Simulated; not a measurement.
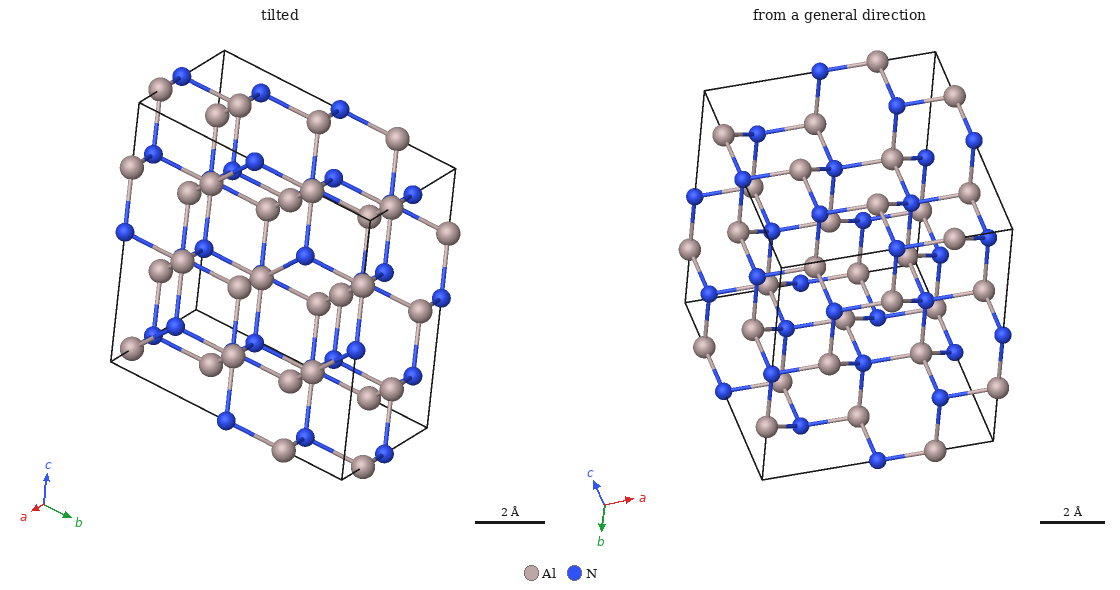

An orthographic ball-and-stick view of the structure, slightly off an axis and from a general direction. The outline marks the supercell. The host is AlN, in a cell of 32 sites, and the cell is neutral.

### Identify the point defect.

A nitrogen vacancy. Around the empty site lie four Al at about 1.9 Å.

Setup: unnamed code, DFT PBE, scalar-relativistic, plane waves, PAW; 420 eV cutoff, Brillouin-zone sampling on a 4×4×4 mesh, Gaussian smearing of 0.01 eV, collinear spins.

### Is the defect spin-polarised?

Yes, 0.8 μB in the cell.

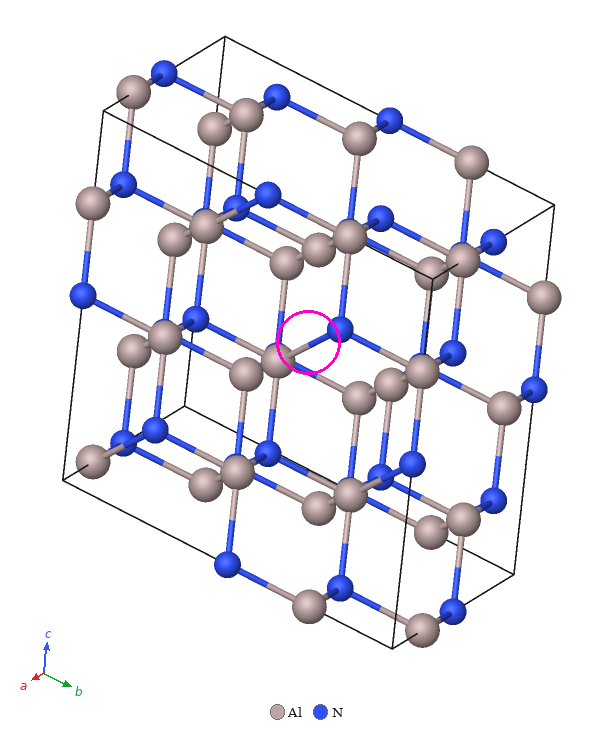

The same cell with a ring at the defect's site.

The atoms were relaxed in the host's cell with DFT PBE, scalar-relativistic, plane waves, PAW.

The PBE relaxation behind this (31 atoms in its input) took 48 s of wall time on 4 threads of Arm Neoverse V1, with a peak memory of 1.1 GiB. The machine was shared with other jobs. The program was a development build.
